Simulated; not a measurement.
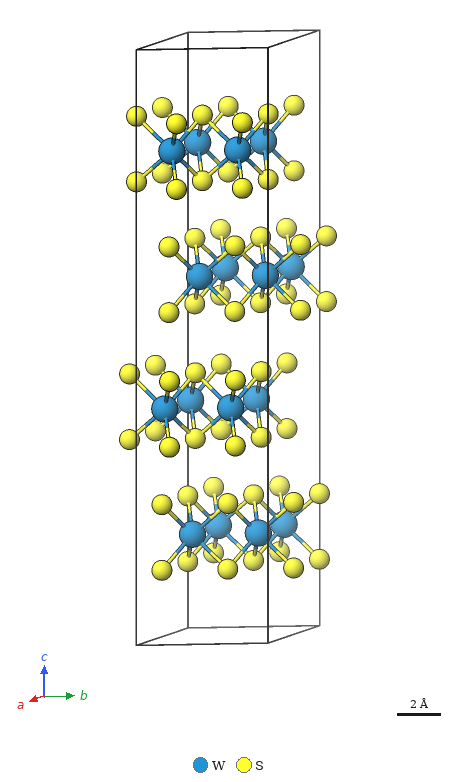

**Figure 1.** The structure (ball-and-stick view of the 2 × 2 repeat of the cell, with the vacuum cut short, seen slightly off an axis; bonded neighbours outside the cell are drawn too). Near neighbours in the crystal (not all of them lie inside the picture): W has 6 S at 2.38 to 2.39 Å; S has 3 W at 2.38 to 2.39 Å.

Single-point calculation of WS$_{2}$

- system: WS$_{2}$ (12 atoms in the cell)
- method: DFT LDA, scalar-relativistic, plane waves, PAW, PAW set soft_1, no spin polarisation

The structure derives from a Materials Project entry.

Input file
```yaml
crystal:
  lattice:
    - [3.1263096192, 0.0, 0.0]
    - [-1.5631548096, 2.7074635503, 0.0]
    - [0.0, 0.0, 35.284114782]
  atoms:
    - { symbol: W, position: [0.7470548546, 0.3333333333, 0.4138173528] }
    - { symbol: W, position: [0.4751982059, 0.3333333333, 0.7584076039] }
    - { symbol: W, position: [0.5248017941, 0.6666666667, 0.2415923961] }
    - { symbol: W, position: [0.2529451454, 0.6666666667, 0.5861826472] }
    - { symbol: S, position: [0.8585862374, 0.3333333333, 0.1973791553] }
    - { symbol: S, position: [0.5880128744, 0.3333333333, 0.541901565] }
    - { symbol: S, position: [0.415252234, 0.6666666667, 0.3695362285] }
    - { symbol: S, position: [0.1428050947, 0.6666666667, 0.7141196879] }
    - { symbol: S, position: [0.8571949053, 0.3333333333, 0.2858803121] }
    - { symbol: S, position: [0.584747766, 0.3333333333, 0.6304637715] }
    - { symbol: S, position: [0.4119871256, 0.6666666667, 0.458098435] }
    - { symbol: S, position: [0.1414137626, 0.6666666667, 0.8026208447] }
basis:
  ecutwfc: 420
kpoints:
  mp_grid: { grid: [12, 12, 1] }
hamiltonian:
  xc: lda
  pseudopotentials: { kind: paw, paw: { folder: soft_1 } }
scf:
  occupations: { method: gaussian, width: 0.05 }
output:
  forces: true
  stress: true
  eigenvalues: true
  write_density: true
  write_potential: true
  elf: true
  volumetric_format: npy
```

Run as:
```bash
dft run input.yaml --threads 4 --pin off --max-ram 8192MiB --backend cpu --events-out ev --progress --plain --runs-dir out
```

The program's output
```
Warning: [file] the record states the generating functional pbe (its physics header spells it `PBE`), which answers neither for hamiltonian.xc's functional nor for the lda family's — results may be inconsistent (PPs are generated against a specific XC)
Warning: [file] the record states the generating functional pbe (its physics header spells it `PBE`), which answers neither for hamiltonian.xc's functional nor for the lda family's — results may be inconsistent (PPs are generated against a specific XC)
Engine: dft, aarch64-unknown-linux-gnu
Pseudopotentials: kind: paw
Pseudopotential: W, paw, valence charge 14, recommended cutoff 420 eV (normal), [file]
Pseudopotential: S, paw, valence charge 6, recommended cutoff 420 eV (normal), [file]
Functional definition: SPW92
  exchange = slater_x
  correlation = pw_c
Crystal: 12 atoms, lattice volume = 298.658 Å³
Basis set: ecut = 420 eV, 5769 PW (Γ)
Bands: 64, of which v1, the nominal top of the filled ones, is band 52 counted from 1 (51 counted from 0)
Symmetry: 2 space group operations
Space group: P-1 (ITA 2), of the structure as read, at distance tolerance 6.7e-5 Å
k-points: 74 of 144
Non-local potential: W, projectors of the file, l = 0: 3, l = 1: 2, l = 2: 2, l = 3: 1
Non-local potential: S, projectors of the file, l = 0: 2, l = 1: 2, l = 2: 1
PAW form: soft (Blöchl's): semilocal exchange-correlation on the pseudo side does not see the compensation charge
PAW frozen core: W, regenerated for the run's functional, and the local potential with it (the file was generated under x = pbe(κ = 0.804, μ = 0.2195149727645171), c = pbe(β = 0.06672455060314922))
PAW frozen core: S, regenerated for the run's functional, and the local potential with it (the file was generated under x = pbe(κ = 0.804, μ = 0.2195149727645171), c = pbe(β = 0.06672455060314922))
PAW one-centre angular grid: W, 590 points (default); XC on 64 Gauss nodes
PAW one-centre angular grid: S, 110 points (default); XC on 64 Gauss nodes
Initial density: superposition of atomic densities (neutral atoms: chi_scale 0, normalization atom)
Initial wavefunctions: pseudopotential atomic-orbital guess
Functional: x = slater, c = lda
SCF iter   1: F=—  HF=-47491.759895 eV  |F-HF|=—  |Δ(HF+E_count)|=         —  Δρ=3.72e-2  dr2=4.95e0  ethr=3.10e-3  ⟨swp⟩=8.5  Hψ=25118  notcnv=0
preconditioner: auto → Resta (q_TF=auto, 2.288 Å⁻¹)  ε∞=5.3  [insulator: Δε(μ)=1.009 eV  Ē_g=8.789 eV  σ=0.050 eV  W_gap=1.00  n_scr=24 (ndim 8)  ℏωp=18.2 eV  f_vac=0.304  D(μ)=0.00/eV (n_scr^D=0)  ε∞_Penn≈5.3  vacuum switching on, ρ_ref=5.6e-3 e/Å³]
SCF iter   2: F=—  HF=-47490.366949 eV  |F-HF|=—  |Δ(HF+E_count)|=    1.39e0  Δρ=1.75e-2  dr2=1.37e0  ethr=3.10e-3  ⟨swp⟩=2.3  Hψ=7934  notcnv=0  defer=398
SCF iter   3: F=—  HF=-47490.021016 eV  |F-HF|=—  |Δ(HF+E_count)|=   3.46e-1  Δρ=7.49e-3  dr2=3.09e-1  ethr=1.32e-3  ⟨swp⟩=2.9  Hψ=7339  notcnv=0  defer=398
SCF iter   4: F=—  HF=-47489.965027 eV  |F-HF|=—  |Δ(HF+E_count)|=   5.60e-2  Δρ=2.11e-3  dr2=1.70e-2  ethr=2.97e-4  ⟨swp⟩=3.2  Hψ=8670  notcnv=0  defer=398
SCF iter   5: F=—  HF=-47489.962666 eV  |F-HF|=—  |Δ(HF+E_count)|=   2.36e-3  Δρ=3.95e-4  dr2=9.52e-4  ethr=1.63e-5  ⟨swp⟩=2.5  Hψ=8019  notcnv=0  defer=382
SCF iter   6: F=—  HF=-47489.962903 eV  |F-HF|=—  |Δ(HF+E_count)|=   2.36e-4  Δρ=2.00e-4  dr2=1.08e-3  ethr=9.15e-7  ⟨swp⟩=2.8  Hψ=8257  notcnv=0  defer=382
SCF iter   7: F=—  HF=-47489.962835 eV  |F-HF|=—  |Δ(HF+E_count)|=   6.72e-5  Δρ=7.77e-5  dr2=8.01e-5  ethr=9.15e-7  ⟨swp⟩=2.0  Hψ=5779  notcnv=0  defer=382
SCF iter   8: F=—  HF=-47489.962711 eV  |F-HF|=—  |Δ(HF+E_count)|=   1.24e-4  Δρ=2.29e-5  dr2=5.04e-6  ethr=7.70e-8  ⟨swp⟩=2.2  Hψ=6361  notcnv=0  defer=382
SCF iter   9: F=—  HF=-47489.962713 eV  |F-HF|=—  |Δ(HF+E_count)|=   1.37e-6  Δρ=7.59e-6  dr2=7.08e-7  ethr=4.85e-9  ⟨swp⟩=2.1  Hψ=7150  notcnv=0  defer=382
SCF iter  10: F=—  HF=-47489.962713 eV  |F-HF|=—  |Δ(HF+E_count)|=   9.42e-8  Δρ=5.85e-6  dr2=8.25e-7  ethr=9.62e-11  ⟨swp⟩=22.3  Hψ=46277  notcnv=0
SCF iter  11: F=-47489.962713 eV  HF=-47489.962713 eV  |F-HF|=6.82e-9  |Δ(HF+E_count)|=   7.04e-8  Δρ=1.08e-6  dr2=1.13e-8  ethr=9.62e-11  ⟨swp⟩=9.4  Hψ=37779  notcnv=0
SCF 1 converged in 11 iterations: F = -47489.962713 eV  dr2 = 1.13e-8
  greatest PAW one-centre occupation: 0.999 electrons in one spin orbital (limit 2), on the W atom at site 2 (counted from 0), in its partial waves of l = 0
```

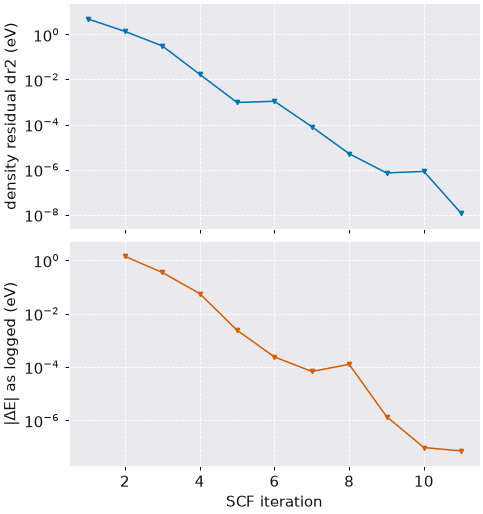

**Figure 2.** Convergence of the self-consistent field: density residual dr2 and size of the energy change against the SCF iteration. The residual falls almost steadily, with no more than small rises.

```
WARN: The output density's exchange-correlation potential varies sharply where the density is thin. Do not read a vacuum level from v_tot or v_xc, or from such a field of the output density. On a cell that repeats whose density bears no net charge and no dipole along the vacuum's axis use v_es (v_loc + v_h of the components); under efield.dipole_correction with no amplitude use v_es + v_field, which holds any external_charges[].barrier, or the levels of the report's work_function block, which leave it out; under a non-zero efield.amplitude the vacuum is tilted and has no level; on a cell that repeats and bears such a dipole with no correction it is tilted too, and efield.dipole_correction with no amplitude gives each side of its ramp a level where efield: is served; in a cell that repeats whose density bears a net charge (total_charge, or a fill off its count) it is curved and has none; of a slab under crystal.periodic whose density bears no net charge use v_es, which has a level on each side, short of where the two are joined; of another it falls or rises all the way out and has none; of a slab beside external_charges read slab_vacuum_level instead, which it has where they leave it neutral. The grid or the basis barely resolves most such structure, and the values can differ between equally converged runs; as a rule a tighter scf.convergence.dr2_threshold does not remove it. Where the density itself ripples (under the LDA too) a higher basis.ecutwfc lessens it. The files hold the spikes' plane waves up to the density's cutoff. Files: v_tot_of_output_density and the like, and their columns of v_z.tsv (output.write_potential); v_xc_of_output_density and the like, and their columns of v_comp_z.tsv (output.write_potential_components). Measured: with its Gaussian average of σ = 0.25 Å subtracted twice, the exchange-correlation potential is over 0.1 eV at 78 of the grid points where the equally averaged density (valence and model cores) is under 1e-3 e/Å³, and 0.179 eV at the most among them, at an averaged density of 5.3e-6 e/Å³. The input density's (outcome.potential() and, of a run that writes arrays, v_tot and v_xc) is over 0.1 eV, so measured, at 78 points of its own thin density, 0.179 eV at the most. See output.write_potential in the manual, Limitations
SCF converged after 11 iterations
Free energy (F): -47489.962713 eV
Harris-Foulkes:  -47489.962713 eV  (|F-HF|=6.82e-9)
Internal energy: -47489.962713 eV  (E = F + TS)
E sigma→0 (E₀):  -47489.962713 eV
Fermi energy:    7.086419 eV
--- Per-component energies (eV) ---
  E_band       = -1279.095590
  E_kinetic    = 2553.117654
  E_local      = -77607.640407  (includes V_loc(G=0)·N_el)
  E_nonlocal   = 207.927713
  E_hartree    = 37958.877500
  E_xc         = -1775.766133
  E_vxc        = -1598.315632  (∫ρ·V_xc dr)
  E_paw        = -37913.724341  (= ΣΔE_a)
  E_vpaw       = -751.949531  (= ΣTr[D̂ρ^β])
  E_aug_tail   = 0.000605  (compensation charges beyond the density's cutoff)
  E_ewald      = 29084.886117
  E_core_change = 2.358579  (= ΣΔE_core)
  E_smearing   = -0.000000  (= −TS)
  E_closure    = 0.000000  (closes the sum)
  Σ components = -47489.962713   (vs F -47489.962713, Δ=0.00e0)
--- Forces (eV/Å), atoms counted from 1 ---
  atom   1  W     -0.01567700     0.01097995    -0.00018057
  atom   2  W      0.04400854     0.00375660    -0.00020730
  atom   3  W     -0.04400854    -0.00375660     0.00020730
  atom   4  W      0.01567700    -0.01097995     0.00018057
  atom   5  S     -0.00934413    -0.00012749    -0.00201123
  atom   6  S     -0.00316102    -0.02429911     0.05133356
  atom   7  S     -0.00668698     0.01243029     0.02421246
  atom   8  S      0.00539672     0.01208273     0.02544541
  atom   9  S     -0.00539672    -0.01208273    -0.02544541
  atom  10  S      0.00668698    -0.01243029    -0.02421246
  atom  11  S      0.00316102     0.02429911    -0.05133356
  atom  12  S      0.00934413     0.00012749     0.00201123
  max |Σ_I F_I| component: 3.47e-18 eV/Å
--- Stress (GPa, compression-positive) ---
        0.033101       0.004705       0.660504
        0.004705       0.085438       0.000382
        0.660504       0.000382       0.191162
  P = ⅓ Tr σ = 0.1032 GPa (1.032 kbar)
--- Band table (eV; the first three rows and the last of 74) ---
  k-point 0: bands = ["-67.8913", "-67.8913", "-67.8863", "-67.8863", "-32.1897", "-32.1897", "-32.1846", "-32.1846", "-31.9684", "-31.9684", "-31.9680", "-31.9680", "-31.9636", "-31.9636", "-31.9634", "-31.9634", "-9.1343", "-9.0647", "-8.9781", "-8.9115", "-7.5010", "-7.3529", "-7.1912", "-7.0765", "-1.1504", "-0.8668", "-0.4976", "-0.1792", "2.7788", "3.0593", "3.0595", "3.0635", "3.0702", "3.0704", "3.0723", "3.0736", "3.0748", "3.3217", "4.0100", "4.3512", "4.3572", "4.3598", "4.3714", "4.3783", "4.3922", "4.3939", "4.3977", "4.7385", "5.4192", "5.9693", "6.3611", "6.5938", "8.9028", "8.9115", "8.9273", "8.9653", "8.9768", "8.9876", "9.0047", "9.0058", "9.0897", "9.1071", "9.1148", "9.1599"]
  k-point 1: bands = ["-67.8898", "-67.8898", "-67.8848", "-67.8848", "-32.1846", "-32.1845", "-32.1794", "-32.1794", "-31.9963", "-31.9963", "-31.9917", "-31.9917", "-31.9749", "-31.9749", "-31.9701", "-31.9701", "-9.0101", "-8.9405", "-8.8538", "-8.7869", "-7.4490", "-7.3046", "-7.1480", "-7.0374", "-1.0052", "-0.7248", "-0.3563", "-0.0348", "2.5859", "2.7463", "2.7545", "2.7643", "2.7687", "3.0567", "3.1852", "3.1894", "3.1955", "3.1973", "3.5434", "3.8132", "4.1604", "4.1721", "4.1917", "4.1990", "4.4150", "4.4606", "4.6141", "5.0065", "5.4303", "5.9102", "6.2097", "6.3752", "8.8325", "8.8421", "8.8500", "8.8671", "8.8676", "8.8788", "8.9179", "8.9549", "9.0042", "9.0223", "9.0840", "9.1141"]
  k-point 2: bands = ["-67.8858", "-67.8858", "-67.8808", "-67.8808", "-32.1705", "-32.1705", "-32.1653", "-32.1653", "-32.0727", "-32.0727", "-32.0682", "-32.0682", "-31.9926", "-31.9926", "-31.9878", "-31.9878", "-8.6552", "-8.5863", "-8.4999", "-8.4327", "-7.3005", "-7.1671", "-7.0254", "-6.9269", "-0.6114", "-0.3447", "0.0152", "0.3410", "2.0172", "2.0331", "2.0462", "2.0789", "2.1596", "2.5179", "2.8391", "3.0135", "3.5186", "3.5256", "3.5381", "3.5431", "3.7103", "3.7239", "3.7462", "3.7542", "4.3094", "4.4205", "4.6543", "4.9993", "5.3388", "5.5819", "5.7003", "5.7487", "8.2093", "8.3418", "8.5348", "8.7015", "8.7230", "8.7510", "8.8003", "8.8366", "8.8864", "8.9793", "9.0519", "9.0992"]
  k-point 73: bands = ["-67.8693", "-67.8693", "-67.8643", "-67.8643", "-32.3764", "-32.3764", "-32.3720", "-32.3720", "-32.1123", "-32.1123", "-32.1071", "-32.1071", "-32.0642", "-32.0642", "-32.0595", "-32.0595", "-6.7413", "-6.7394", "-6.6383", "-6.6348", "-6.5191", "-6.5058", "-6.4217", "-6.4148", "-0.9043", "-0.8206", "-0.7176", "-0.6498", "0.4098", "0.5299", "0.5600", "0.6418", "1.1095", "1.2853", "1.5820", "1.6562", "2.4347", "2.4586", "2.4902", "2.5079", "3.3972", "3.7281", "3.7881", "3.9900", "4.7036", "4.7524", "4.8357", "4.8620", "4.8829", "4.9985", "5.0046", "5.1432", "8.9801", "8.9925", "9.0095", "9.0198", "9.2325", "9.2940", "9.4895", "9.5074", "9.7504", "9.9890", "10.0979", "10.3968"]
```

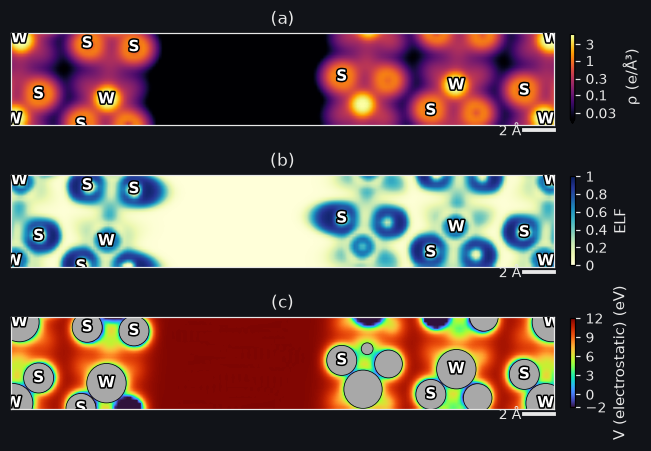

**Figure 3.** (a) valence pseudo-density; (b) ELF; (c) electrostatic potential energy of an electron on the (111) plane of the conventional cell. Grey discs, where drawn, cover atomic cores. The section cuts through W and S sites. W–S (2.39 Å): ρ is about 0.65 e/Å³ halfway; the ELF is about 0.45 at the midpoint. The density dies away to nearly zero in the voids. The strong features right at W lie inside the PAW spheres (semicore, d or f shells) and say nothing about bonding. Outside the cores the potential energy rises away from the atoms and is highest about 3.0 Å from the nearest atoms; outside the discs it spans about 13 eV, and its zero is arbitrary. In a PAW calculation such maps are meaningful between the atoms, not at the nuclei.

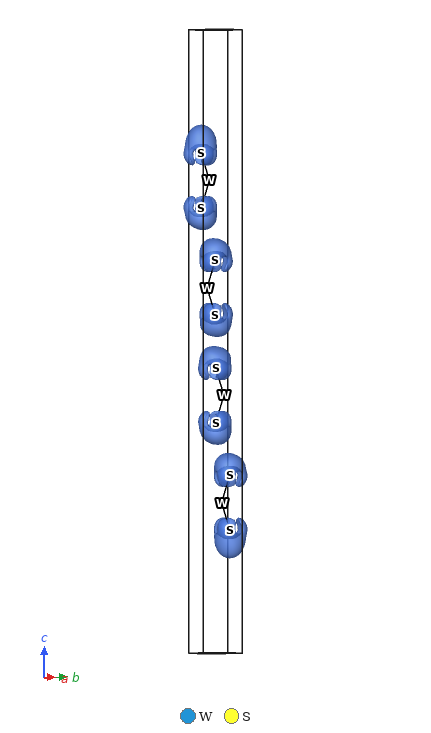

**Figure 4.** Isosurface of the ELF at 0.8 (blue), seen at an oblique angle. Core shells and regions of very low density are left out. Sticks mark near contacts. The outline is the cell set on symmetry axes. Profiles from the grid: W–S (2.38 Å): the ELF is about 0.45 at the midpoint.

Summary

- outcome: converged
- space group (tolerance 0.01 Å): P-1 (2)
- electrons treated: 104
- free energy: −47489.9627 eV
- Fermi energy: 7.086 eV
- gap on the k-point mesh: 0.99 eV
- pressure: 0.10 GPa
- largest force (length of the vector): 0.057 eV/Å
- hardware: 4 threads of Arm Neoverse N1, 98 GiB of memory available, shared host
- wall time: 86 s (CPU time 5.6 min)
- peak memory: 1.3 GiB

Remarks

Warnings of the run: the PAW datasets were made with another functional; the exchange-correlation potential is rough where the density is thin. Spin–orbit coupling is left out, which matters for W.
